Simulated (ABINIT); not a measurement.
# MgF2 (Sellaite): G0W0 with ABINIT, start to end, part 3 of 3

Aim: the G0W0 gap of MgF2 (Sellaite) on PBEsol, step by step.

ABINIT 10.8.3; PBEsol and many-body steps on it, plane waves. Known limits of the many-body steps: not at the basis limit; coarse k mesh.

So far. Step 3 (Bands along the symmetry lines): The gap is 6.970 eV, as in the run before at this level. Step 4 (Empty states on the mesh, 2×2×4 mesh, 73 bands): On this mesh the gap is 6.970 eV.

## (5) Screening, 2×2×4 mesh, 67 bands, screening to 106.1 eV

The RPA dielectric matrix is built and inverted for each q.

This step: RPA screening on PBEsol, plane waves, norm-conserving pseudopotentials.

File run.abi:

```
acell 3*1.0 Angstrom
rprim 
  4.625000000000 0.000000000000 0.000000000000
  0.000000000000 4.625000000000 0.000000000000
  0.000000000000 0.000000000000 3.052000000000
ntypat 2
znucl 12 9
natom 6
typat 1 1 2 2 2 2
xred 
  0.000000000000 0.000000000000 0.000000000000
  0.500000000000 0.500000000000 0.500000000000
  0.303000000000 0.303000000000 0.000000000000
  0.197000000000 0.803000000000 0.500000000000
  0.697000000000 0.697000000000 0.000000000000
  0.803000000000 0.197000000000 0.500000000000
pp_dirpath "pseudos"
pseudos "Mg.upf, F.upf"
ecut 38
ngkpt 2 2 4
nshiftk 1
shiftk 0 0 0
kptopt 1
chksymbreak 0
istwfk *1
occopt 1
irdwfk 1
optdriver 3
nband 67
ecuteps 3.9
inclvkb 2
awtr 1
symchi 1
indata_prefix "in"
outdata_prefix "out"
tmpdata_prefix "tmp"
```

Launch:

```console
> OMP_NUM_THREADS=1 mpirun -n 8 abinit run.abi > log
```

Numbers of over 12 decimals in the logs are rounded to 6 here.

What it wrote:

```text
.Version 10.8.3 of ABINIT. v10.8.2 released Aug 2026.

 Symmetries : space group P4_2/m n m (#136); Bravais tP (primitive tetrag.)
[... echo of the input left out ...]
== DATASET  1 ==================================================================
-   mpi_nproc: 8, omp_nthreads: 1 (-1 if OMP is not activated)

--- !DatasetInfo
iteration_state: {dtset: 1, }
dimensions: {natom: 6, nkpt: 9, mband: 67, nsppol: 1, nspinor: 1, nspden: 1, mpw: 4960, }
cutoff_energies: {ecut:  38.0, pawecutdg:  -1.0, }
electrons: {nelect:   4.80000000E+01, charge:   0.00000000E+00, occopt:   1.00000000E+00, tsmear:   1.00000000E-02, }

 SCREENING: Calculation of the susceptibility and dielectric matrices

 Based on a program developped by R.W. Godby, V. Olevano, G. Onida, and L. Reining.
 Incorporated in ABINIT by V. Olevano, G.-M. Rignanese, and M. Torrent.
.Using double precision arithmetic ; gwpc =  8

[... cell and pseudopotentials left out ...]
--------------------------------------------------------------------------------

 ==== K-mesh for the wavefunctions ====
 Number of points in the irreducible wedge :     9
[... list of points left out ...]
 Together with 16 symmetry operations and time-reversal symmetry
 yields    16 points in the full Brillouin Zone.

 ==== Q-mesh for the screening function ====
 Number of points in the irreducible wedge :     9
[... list of points left out ...]
 Together with 16 symmetry operations and time-reversal symmetry
 yields    16 points in the full Brillouin Zone.

 setmesh: FFT mesh size selected  =    32x   32x   24
          total number of points  =        24576

 vcoul_init : cutoff-mode = AUXILIARY_FUNCTION
 q-points for optical limit:   1
     1)      0.000010    0.000020    0.000030

- screening: taking advantage of time-reversal symmetry
- Maximum band index for partially occupied states nbvw = 24
- Remaining bands to be divided among processors   nbcw = 43
- Number of bands treated by each node ~5

 Number of electrons calculated from density =   48.0000; Expected =   48.0000
 average of density, n =  0.108952
 r_s =    1.2988
 omega_plasma =   31.8401 [eV]

 calculating chi0 at frequencies [eV] :
  1    0.000000E+00    0.000000E+00
  2    0.000000E+00    3.184006E+01

--------------------------------------------------------------------------------
  q-point number  1        q = ( 0.000000, 0.000000, 0.000000) [r.l.u.]
--------------------------------------------------------------------------------
[... chi0 elements left out ...]
 For q-point:  0.000010 0.000020 0.000030
  dielectric constant =   1.9509
  dielectric constant without local fields =   2.0269

  Average fulfillment of the sum rule on Im[epsilon] for q-point    1 :     28.09  [%]
[... wings left out ...]
  q-point number  2        q = ( 0.500000, 0.000000, 0.000000) [r.l.u.]
--------------------------------------------------------------------------------
[... chi0 elements left out ...]
  Average fulfillment of the sum rule on Im[epsilon] for q-point    2 :     35.69  [%]

 [... 7 further q-points ...]
```

The job ended after 13 s (8 MPI ranks of Arm Neoverse V1, shared host; peak memory 1.7 GiB; 1.7 min of CPU time).

This step gave:

* ε∞ with local fields, on this mesh, along the program's q direction: 1.951
* the same without local fields: 2.027
* plasma frequency: 31.84 eV
* plane waves in the screening matrix: 161

Local fields lower ε∞ by 4 %. On a Γ-centred mesh this coarse the value itself is usually too large, while a short band sum pulls it down.

## (6) Self-energy, 2×2×4 mesh, 67 bands, screening to 106.1 eV

The self-energy is evaluated for the states that the input lists, and the levels follow from it, in one-shot runs by the linearised quasiparticle equation.

This step: G0W0 on PBEsol, plane waves, norm-conserving pseudopotentials.

run.abi: that of step 5 with these lines changed.

```diff
@@ -27,8 +27,15 @@
 irdwfk 1
-optdriver 3
+optdriver 4
 nband 67
+gwcalctyp 0
+ecutsigx 38
+symsigma 1
+nkptgw 1
+kptgw 
+  0.0000000000 0.0000000000 0.0000000000
+bdgw 
+  22 27
 ecuteps 3.9
-inclvkb 2
-awtr 1
-symchi 1
+irdscr 1
+ppmodel 1
 indata_prefix "in"
```

What it wrote:

```text
.Version 10.8.3 of ABINIT. v10.8.2 released Aug 2026.

 Symmetries : space group P4_2/m n m (#136); Bravais tP (primitive tetrag.)
[... echo of the input left out ...]
== DATASET  1 ==================================================================
-   mpi_nproc: 8, omp_nthreads: 1 (-1 if OMP is not activated)

--- !DatasetInfo
iteration_state: {dtset: 1, }
dimensions: {natom: 6, nkpt: 9, mband: 67, nsppol: 1, nspinor: 1, nspden: 1, mpw: 4960, }
cutoff_energies: {ecut:  38.0, pawecutdg:  -1.0, }
electrons: {nelect:   4.80000000E+01, charge:   0.00000000E+00, occopt:   1.00000000E+00, tsmear:   1.00000000E-02, }

 SIGMA: Calculation of the GW corrections

 Based on a program developped by R.W. Godby, V. Olevano, G. Onida, and L. Reining.
 Incorporated in ABINIT by V. Olevano, G.-M. Rignanese, and M. Torrent.
.Using double precision arithmetic ; gwpc =  8

[... cell and pseudopotentials left out ...]
--------------------------------------------------------------------------------

 ==== K-mesh for the wavefunctions ====
 Number of points in the irreducible wedge :     9
[... list of points left out ...]
 Together with 16 symmetry operations and time-reversal symmetry
 yields    16 points in the full Brillouin Zone.

 ==== Q-mesh for screening function ====
 Number of points in the irreducible wedge :     9
[... list of points left out ...]
 Together with 16 symmetry operations and time-reversal symmetry
 yields    16 points in the full Brillouin Zone.

 vcoul_init : cutoff-mode = AUXILIARY_FUNCTION
 q-points for optical limit:   1
     1)      0.000010    0.000020    0.000030
 setmesh: FFT mesh size selected  =    50x   50x   36
          total number of points  =        90000

 Number of electrons calculated from density =   48.0000; Expected =   48.0000
 average of density, n =  0.108952
 r_s =    1.2988
 omega_plasma =   31.8401 [eV]

 === KS Band Gaps ===
  >>>> For spin  1
   Minimum direct gap =   6.9702 [eV], located at k-point      :   0.0000  0.0000  0.0000
   Fundamental gap    =   6.9702 [eV], Top of valence bands at :   0.0000  0.0000  0.0000
                                       Bottom of conduction at :   0.0000  0.0000  0.0000
 SIGMA fundamental parameters:
 PLASMON POLE MODEL  1
 number of plane-waves for SigmaX                 4905
 number of plane-waves for SigmaC and W            161
 number of plane-waves for wavefunctions          4905
 number of bands                                    67
 number of independent spin polarizations            1
 number of spinorial components                      1
 number of k-points in IBZ                           9
 number of q-points in IBZ                           9
 number of symmetry operations                      16
 number of k-points in BZ                           16
 number of q-points in BZ                           16
 number of frequencies for dSigma/dE                 9
 frequency step for dSigma/dE [eV]                0.25
 number of omega for Sigma on real axis              0
 max omega for Sigma on real axis  [eV]           0.00
 zcut for avoiding poles [eV]                     0.10

 EPSILON^-1 parameters (SCR file):
 dimension of the eps^-1 matrix on file            161
 dimension of the eps^-1 matrix used               161
 number of plane-waves for wavefunctions          4905
 number of bands                                    67
 number of q-points in IBZ                           9
 number of frequencies                               2
 number of real frequencies                          1
 number of imag frequencies                          1

 matrix elements of self-energy operator (all in [eV])

 Perturbative Calculation

--- !SelfEnergy_ee
iteration_state: {dtset: 1, }
kpoint     : [   0.000,    0.000,    0.000, ]
spin       : 1
KS_gap     :    6.970
QP_gap     :   11.367
Delta_QP_KS:    4.397
data: !SigmaeeData |
     Band     E0 <VxcDFT>   SigX SigC(E0)      Z dSigC/dE  Sig(E)    E-E0       E
       22  -0.351 -22.895 -30.677   4.916   0.834  -0.199 -25.286  -2.391  -2.742
       23  -0.351 -22.895 -30.677   4.916   0.834  -0.199 -25.286  -2.391  -2.742
       24  -0.021 -22.939 -30.833   5.010   0.833  -0.201 -25.342  -2.402  -2.423
       25   6.950 -11.307  -6.574  -2.518   0.901  -0.110  -9.312   1.994   8.944
       26  12.066 -10.490  -5.054  -2.745   0.899  -0.112  -8.071   2.419  14.485
       27  12.066 -10.490  -5.054  -2.745   0.899  -0.112  -8.071   2.419  14.485

== END DATASET(S) ==============================================================
================================================================================

 -outvars: echo values of variables after computation  --------
           etotal      0.0000000000E+00
            nband          67
             nkpt           9
          spgroup         136
 [... the other variables as echoed above ...]

 Calculation completed.
```

Elapsed: 3.1 s, on 8 MPI ranks; peak memory 0.65 GiB; 24 s of CPU time.

Numbers from this step:

```
G0W0 gap on the points computed              : 11.37 eV
starting gap on the mesh                     : 6.970 eV
k of the valence top                         : 0, 0, 0
k of the conduction bottom                   : 0, 0, 0
Z at the valence top                         : 0.833
Z at the conduction bottom                   : 0.901
least direct G0W0 gap on the computed points : 11.37 eV
```

The gap on the mesh goes from 6.97 eV to 11.37 eV, a correction of +4.40 eV.

Limits: finite bands, cutoff and mesh; coarse k mesh. v1 is the top filled band, c1 the lowest empty one. The levels before and after the correction (eV, zero at the valence-band top of each column):

|  | conduction bottom | valence top |
| --- | --- | --- |
| Kohn-Sham | 6.97 | 0.00 |
| G0W0 | 11.37 | 0.00 |

|  | level | energy (eV) |
| --- | --- | --- |
| Kohn-Sham | Γ v3-v2 | -0.330 |
| Kohn-Sham | Γ v1 | 0.000 |
| Kohn-Sham | Γ c1 | 6.970 |
| Kohn-Sham | Γ c2-c3 | 12.086 |
| G0W0 | Γ v3-v2 | -0.319 |
| G0W0 | Γ v1 | 0.000 |
| G0W0 | Γ c1 | 11.367 |
| G0W0 | Γ c2-c3 | 16.908 |

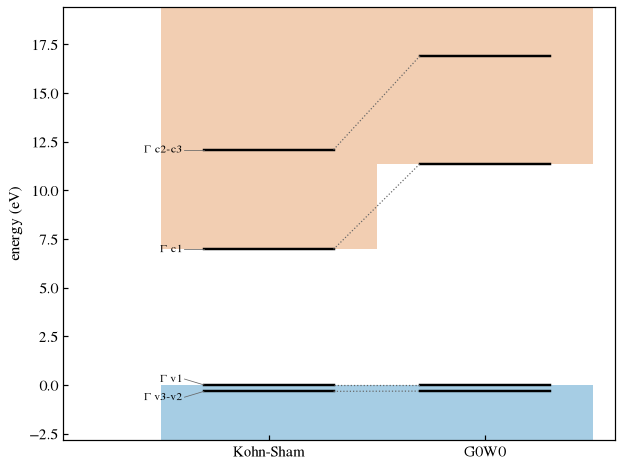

Levels before and after the correction. Shaded: valence and conduction bands.

## (7) Where the time went

Times are wall times on 8 MPI ranks of Arm Neoverse V1, shared host, good to a factor of about two.

| step | time | share | memory (GiB) |
| --- | --- | --- | --- |
| ground state | 19 s | 24 % | 0.64 |
| bands along the symmetry lines | 29 s | 37 % | 0.67 |
| empty states on the mesh | 15 s | 19 % | 0.55 |
| screening | 13 s | 17 % | 1.7 |
| self-energy | 3.1 s | 4 % | 0.65 |

## (8) Summary of results

```json
{
 "PBEsol gap": "6.97 eV, direct",
 "G0W0 gap on the mesh": "11.37 eV",
 "GW settings": "2×2×4 mesh, 67 bands, screening to 106.1 eV, Godby-Needs plasmon pole",
 "known limits": "not at the basis limit; coarse k mesh"
}
```

In words: G0W0 moves the gap on the mesh from 6.97 eV to 11.37 eV (+4.40 eV), with Z of 0.83 and 0.90 at the edges. Local fields lower the RPA ε∞ on this mesh from 2.03 to 1.95; a Γ-centred mesh this coarse tends to raise both, most where the direct gap is narrow, while a short band sum lowers them. Only 1 of the mesh's irreducible points was corrected, so a valley elsewhere could overtake. The dearest step here is «bands along the symmetry lines». Bands and cutoff are finite, so the gap is not at the basis limit. The miss can reach some tenths of an eV and take either sign; the mesh is an error of its own. In the G0W0 run levels were corrected at 1 k point alone, so a gap called «on the mesh» is the least over those, and an edge elsewhere would be missed. The 2×2×4 mesh is coarse for this cell, which bears on the long-range parts of exchange and screening.

[Paths, hosts, dates, memory and timing lines, banners, echoed tables and standing remarks are left out of the program output.]

[Logs are printed without paths, hosts, clocks, repeated set-up lines and the standing remarks that a program may print on its own settings, such as how far it seeks lower states.]

[Runs of the session that timed out or met a known fault of the program may be left out.]

[Hosts, paths, dates, database ids (printed as entryN), source tags and the programs' standing remarks are cut or masked in the printed files.]

[G0W0 gaps are taken among the corrected bands and points alone; a level outside them can change the order at an edge.]

[Where the unnamed code stands beside ABINIT at settings called matched, ABINIT's density can come from a denser mesh and the files from another edition; pairs whose starting gaps differed by over 0.03 eV were left out, so agreement reads better than it is.]
